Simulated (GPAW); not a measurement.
# Core-hole calculation of the P K edge in LiPF6 (R-3), part 3 of 3

Aim: the near-edge shape at the P K edge of LiPF6 (R-3), and what the core hole does to it.

GPAW 26.7.0; X-ray absorption from dipole matrix elements to empty bands, plane-wave PAW LDA.

So far. Step 5 (Spectrum with FCH, P atom 1): The hole costs E(hole) − E(ground) = 2150.77 eV, and the lowest empty level of the hole cell on the spectrum's mesh lies at 4.36 eV, which puts the zero at 2155.13 eV. One term is added: -15.84 eV, since the hole is spin-paired here and a spin-polarised one costs that much less in the free atom (computed apart). The photon energy is then 2139.29 eV.

**7. Spectrum with FCH, P atom 1**

A test of how far the result depends on this setting.

Changed against the first core-hole run: broadening from Gaussian full width 0.9 eV up to 4 eV, rising linearly to 3.5 eV at 25 eV to Gaussian full width 0.5 eV up to 4 eV, rising linearly to 1.5 eV at 25 eV.

xas.py

```python
import numpy as np
from ase import Atoms
from ase.parallel import parprint, paropen
from gpaw import GPAW, PW, FermiDirac, Mixer, MixerDif, setup_paths
from gpaw.test import gen
setup_paths.insert(0, '.')
gen('P', name='fch1s', xcname='LDA', corehole=(1, 0, 1), write_xml=True)
from gpaw.mpi import world
world.barrier()

atoms = Atoms('PF6Li',
    cell=[[4.80252604, 0, 0],
     [-2.40126302, -4.15910955, 0],
     [0, 2.7727397, -4.15377473]],
    scaled_positions=[[0, 0, 0],
     [0.8830614, 0.55697711, 0.77560891],
     [0.67391571, 0.89254751, 0.77560891],
     [0.2186318, 0.1016932, 0.77560891],
     [0.32608429, 0.10745249, 0.22439109],
     [0.7813682, 0.8983068, 0.22439109],
     [0.1169386, 0.44302289, 0.22439109],
     [0.5, 0, 0.5]],
    pbc=True)
atoms.calc = calc = GPAW(legacy_gpaw=True, mode=PW(500, force_complex_dtype=True), xc='LDA', setups={0: 'fch1s'},
    kpts={'size': (5, 5, 5), 'gamma': True}, occupations=FermiDirac(0.02),
    charge=0, mixer=Mixer(0.1, 5, 50), maxiter=150,
    convergence={'density': 0.0001, 'eigenstates': 1e-6}, txt='scf.txt')
energy = atoms.get_potential_energy() + calc.get_reference_energy()
ef = calc.get_fermi_level()
out = dict(energy=energy, fermi=ef, forces=atoms.get_forces().tolist())
parprint(f'all-electron energy {energy:.4f} eV, Fermi level {ef:.4f} eV')
ev = np.array([[calc.get_eigenvalues(k, s) for k in range(len(calc.get_ibz_k_points()))] for s in range(calc.get_number_of_spins())])
out['homo'], out['lumo'], out['counts'] = ev[ev < ef].max(), ev[ev > ef].min(), sorted(set((ev < ef).sum((0, 2)).tolist()))
out['filled'] = (ev[:, 0] < ef).sum(1).tolist()

from ase.units import Ha
from gpaw.xas import dipole_matrix_elements
nb = int(calc.get_number_of_electrons() / 2) + 53
top, nb = nb, nb + 8 + nb // 12
nscf = calc.fixed_density(kpts={'size': (7, 7, 7), 'gamma': True}, nbands=nb,
    convergence={'bands': top, 'eigenstates': 5e-3}, maxiter=60, txt='nscf.txt')
cell = atoms.cell.array
ops = [cell.T @ U.T @ np.linalg.inv(cell.T) for U in nscf.wfs.kd.symmetry.op_scc]
filled = [24]  # bands filled in the ground state, by spin
E = np.arange(-6, 34, 0.1)
fwhm = np.interp(E, [4, 25], [0.5, 1.5])
Y, X, zero, highest = 0, 0, 1e9, 1e9
for spin in range(nscf.get_number_of_spins()):
    wfs = nscf.wfs
    mine = wfs.bd.get_slice()  # this rank's bands
    A = dipole_matrix_elements(wfs.setups[0])
    eps = np.zeros((wfs.kd.nibzkpts, nb))
    d = np.zeros((3, A.shape[1], wfs.kd.nibzkpts, nb), complex)
    for kpt in wfs.kpt_u:
        if kpt.s == spin and 0 in kpt.P_ani:
            eps[kpt.k, mine] = kpt.eps_n * Ha
            d[:, :, kpt.k, mine] = (kpt.weight * wfs.nspins / 2) ** 0.5 * np.inner(A, kpt.P_ani[0])
    world.sum(eps)
    world.sum(d)
    T = np.einsum('amkn,bmkn->abkn', d, d.conj()).real
    T = sum(np.einsum('ai,ijkn,bj->abkn', R, T, R) for R in ops) / len(ops)
    empty = np.ones_like(eps, bool) & (np.arange(nb) >= filled[spin])
    zero, highest = min(zero, eps[empty].min()), min(highest, eps[:, top - 1].min())
    lines = [(eps, T, empty)] if spin == 0 else lines + [(eps, T, empty)]
for eps, T, empty in lines:
    f = np.einsum('aakn->akn', T).reshape(3, -1)
    x = eps.ravel() - zero
    w = np.interp(x, E, fwhm) / 2.35482
    g = np.exp(-0.5 * ((E[:, None] - x) / w) ** 2) / (w * (2 * np.pi) ** 0.5)
    Y = Y + (f * empty.ravel()) @ g.T
    X = X + (f * ~empty.ravel()) @ g.T
out.update(E=E.round(2).tolist(), xas=Y.tolist(), xes=X.tolist(), zero=zero, valid=highest - zero, nk=len(eps), nb=nb)
for i in range(0, len(E), 10):
    parprint(f'{E[i]:7.2f}', *(f'{v:10.3e}' for v in Y[:, i]))
import json
with paropen('out.json', 'w') as f:
    json.dump(out, f)
```

Command:

```
> OMP_NUM_THREADS=1 mpirun -n 4 gpaw python xas.py
```

Numbers of over 12 decimals in the logs are rounded to 6 here.

The program printed:

```text
Input parameters:
  convergence: {density: 0.0001,
                eigenstates: 1e-06}
  kpts: {gamma: True,
         size: (5, 5, 5)}
  maxiter: 150
  mixer: {backend: pulay,
          beta: 0.1,
          method: separate,
          nmaxold: 5,
          weight: 50}
  mode: {ecut: 500.0,
         force_complex_dtype: True,
         name: pw}
  occupations: {fixmagmom: False,
                name: fermi-dirac,
[...]
*p    :     0.374316
*d    :     0.000000
--------------------------------

Diagonalizing with gridspacing h=0.050

state   all-electron     PAW
-------------------------------
3s:      -0.984498    -0.984928
3p:      -0.625684    -0.626173
*d:                   -0.152187
*f:                   -0.017358
-------------------------------
all-electron energy -23558.5658 eV, Fermi level 0.8854 eV
[...]
32.00  2.016e-06  2.016e-06  1.600e-06
  33.00  2.392e-06  2.392e-06  1.403e-06
[key lines of the parts left out:]
Converged after 10 iterations.
Dipole moment: (0.000000, -0.000000, 0.000000) |e|*Ang
Free energy:    -50.159584
Fermi level: 0.88542
```

Run time: 58 s. Hardware: 4 MPI ranks of AMD EPYC 9R14 (Zen 4), shared host; peak memory 0.49 GiB; 3.8 min of CPU time.

| E (eV) | first run | this run |
| --- | --- | --- |
| -2.0 | 0.00 | 0.00 |
| -1.0 | 0.00 | 0.00 |
| 0.0 | 0.00 | 0.00 |
| 1.0 | 0.00 | 0.00 |
| 2.0 | 0.00 | 0.00 |
| 3.0 | 0.03 | 0.00 |
| 4.0 | 6.50 | 3.72 |
| 5.0 | 9.55 | 9.91 |
| 6.0 | 0.30 | 0.11 |
| 7.0 | 0.30 | 0.30 |
| 8.0 | 0.36 | 0.44 |
| 9.0 | 0.32 | 0.22 |
| 10.0 | 0.41 | 0.51 |
| 11.0 | 0.29 | 0.29 |
| 12.0 | 0.12 | 0.07 |
| 13.0 | 0.09 | 0.05 |
| 14.0 | 0.14 | 0.15 |
| 15.0 | 0.19 | 0.21 |
| 16.0 | 0.20 | 0.20 |
| 17.0 | 0.22 | 0.20 |
| 18.0 | 0.25 | 0.29 |
| 19.0 | 0.23 | 0.27 |
| 20.0 | 0.20 | 0.14 |
| 21.0 | 0.19 | 0.17 |
| 22.0 | 0.22 | 0.22 |
| 23.0 | 0.25 | 0.25 |
| 24.0 | 0.28 | 0.24 |
| 25.0 | 0.32 | 0.35 |
| 26.0 | 0.37 | 0.38 |
| 27.0 | 0.42 | 0.38 |
| 28.0 | 0.45 | 0.52 |
| 29.0 | 0.45 | 0.52 |
| 30.0 | 0.40 | 0.40 |
| 31.0 | 0.34 | 0.30 |
| 32.0 | 0.31 | 0.28 |

Against the first run the r.m.s. difference is 35 %. The highest intensity below 16 eV goes from 4.6 eV (13.94) to 4.6 eV (19.61).

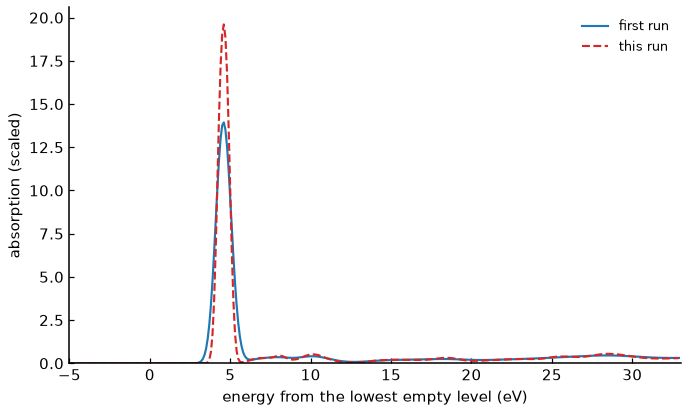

The effect of the change (broadening from Gaussian full width 0.9 eV up to 4 eV, rising linearly to 3.5 eV at 25 eV to Gaussian full width 0.5 eV up to 4 eV, rising linearly to 1.5 eV at 25 eV).

The photon energy of the zero moves by +0.00 eV.

**8. What the core hole does**

Both curves are counted from their own zero, so only the shift of weight within the empty states shows.

| E (eV) | no hole | FCH |
| --- | --- | --- |
| -2.0 | 0.00 | 0.00 |
| -1.0 | 0.00 | 0.00 |
| 0.0 | 0.00 | 0.00 |
| 1.0 | 0.01 | 0.00 |
| 2.0 | 0.00 | 0.00 |
| 3.0 | 0.08 | 0.03 |
| 4.0 | 1.11 | 6.50 |
| 5.0 | 3.70 | 9.55 |
| 6.0 | 4.15 | 0.30 |
| 7.0 | 3.09 | 0.30 |
| 8.0 | 2.55 | 0.36 |
| 9.0 | 1.72 | 0.32 |
| 10.0 | 0.49 | 0.41 |
| 11.0 | 0.26 | 0.29 |
| 12.0 | 0.32 | 0.12 |
| 13.0 | 0.37 | 0.09 |
| 14.0 | 0.37 | 0.14 |
| 15.0 | 0.38 | 0.19 |
| 16.0 | 0.39 | 0.20 |
| 17.0 | 0.32 | 0.22 |
| 18.0 | 0.26 | 0.25 |
| 19.0 | 0.26 | 0.23 |
| 20.0 | 0.28 | 0.20 |
| 21.0 | 0.30 | 0.19 |
| 22.0 | 0.33 | 0.22 |
| 23.0 | 0.36 | 0.25 |
| 24.0 | 0.41 | 0.28 |
| 25.0 | 0.47 | 0.32 |
| 26.0 | 0.52 | 0.37 |
| 27.0 | 0.53 | 0.42 |
| 28.0 | 0.48 | 0.45 |
| 29.0 | 0.42 | 0.45 |
| 30.0 | 0.39 | 0.40 |

With each curve scaled to its own mean, the area from −2 to 6 eV with the hole is 16.6 against 7.0, and the centre of weight from −1 to 20 eV moves by -2.0 eV: the hole pulls the absorber's empty states down.

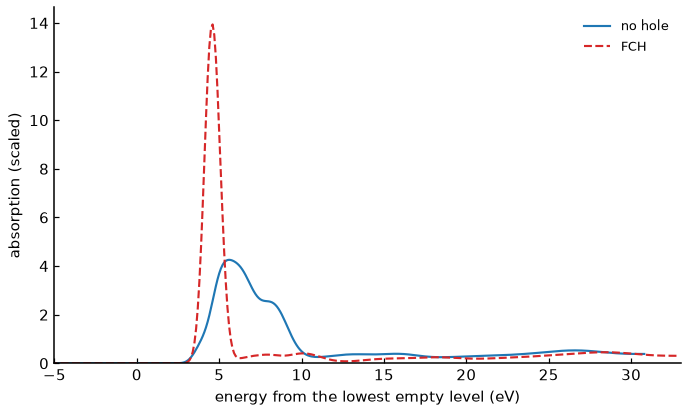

The P K edge with and without the core hole, each from its own zero; the highest intensity below 16 eV lies at 4.6 eV with the hole.

**9. Results**

* absorber and edge: P K, atom 1 of the ground-state input (counted from 1)
* surroundings: 6 F at 1.62 Å (octahedral, site symmetry -3)
* highest intensity below 16 eV: 4.6 eV above the zero, height 13.94
* photon energy of the zero, with the added terms: 2139.3 eV (raw 2155.1 eV; LDA puts this hole about 8 eV below PBE, itself good to a few eV)

What this shows: The P K edge of atom 1, with 6 F at 1.62 Å (octahedral, site symmetry -3), has its highest intensity of the first 16 eV at 4.6 eV above the zero, near 2144 eV in photon energy (LDA puts this hole about 8 eV below PBE, itself good to a few eV), 13.9 times the mean level of the first 20 eV (Gaussian full width 0.9 eV up to 4 eV, rising linearly to 3.5 eV at 25 eV). With each curve scaled to its own mean, the area from −2 to 6 eV with the hole is 16.6 against 7.0, and the centre of weight from −1 to 20 eV moves by -2.0 eV: the hole pulls the absorber's empty states down. The neutral-cell energy lies +0.9 eV from the charged-cell zero, a gap made of the charged-cell error and of where the added electron settles. Changing the broadening from Gaussian full width 0.9 eV up to 4 eV, rising linearly to 3.5 eV at 25 eV to Gaussian full width 0.5 eV up to 4 eV, rising linearly to 1.5 eV at 25 eV alters the shape by 35 % r.m.s., so the choice matters here. At the P K edge of atom 1 polarisation matters most near 4.8 eV, where the curves differ by 1.0 on this scale. The holes are only 4.8 Å apart, so the shape is probably not converged with cell size; no larger cell was run here. The mesh is coarse (0.26 Å⁻¹ between points), so small maxima may be mesh ripples. The structure is a computed Materials Project entry and may be a hypothetical form.

[Banner, clock and machine lines of the logs are left out without a mark of their own.]

[Logs are printed without paths, hosts, clocks, repeated set-up lines and the standing remarks that a program may print on its own settings, such as how far it seeks lower states.]

[Hosts, paths, dates, database ids (printed as entryN), source tags and the programs' standing remarks are cut or masked in the printed files.]

[Lists of maxima count a maximum above −3 eV only where it reaches 4 % of the highest in the window and stands out from its surroundings by 2 % of it (1.5 % where it reaches 55 %); shoulders and weaker maxima are passed over, and of the rest the first, up to two pre-edge ones and the few strongest are named.]
